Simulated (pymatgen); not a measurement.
# Powder pattern of EuAl₄RhSi₂

EuAl₄RhSi₂ is tetragonal, space group P4/mmm (No. 123). The X-ray powder pattern was calculated from the crystal structure from 5° to 75° for Cu Kα radiation (1.5418 Å) (kinematic theory, neutral, spherical atoms, B factors of 0.8 to 1.1 Å²). Lines under 2 % of the strongest are left out.

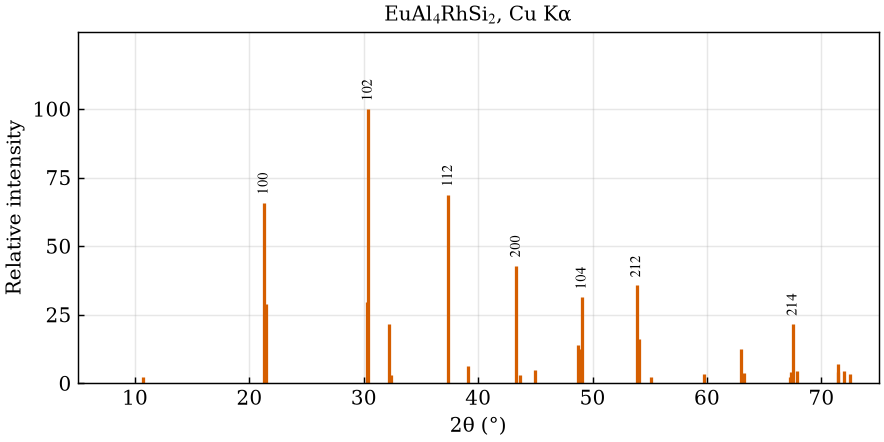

**Which spacing of lattice planes gives the strongest line?** d = λ / (2 sin θ) = 1.5418 / (2 × sin 15.195°) = 2.941 Å; the planes are (102).

**Where would the line at 53.84° stand with Co Kα radiation (1.79026 Å)?** The spacing stays at 1.703 Å, so sin θ = 1.79026 / (2 × 1.703) = 0.5256 and 2θ = 63.4°.

**(100) stands at 21.28° and (002) at 21.44°. What are a and c of this tetragonal cell?** (100) gives a = d√(h² + k²) = 4.176 × 1.000 = 4.18 Å; (002) gives c = 2d = 2 × 4.144 = 8.29 Å.

Cost of the run (pymatgen, X-ray powder pattern, EuAl4Si2Rh): 1.2 s of wall time on 1 thread of Arm Neoverse V2, shared host.
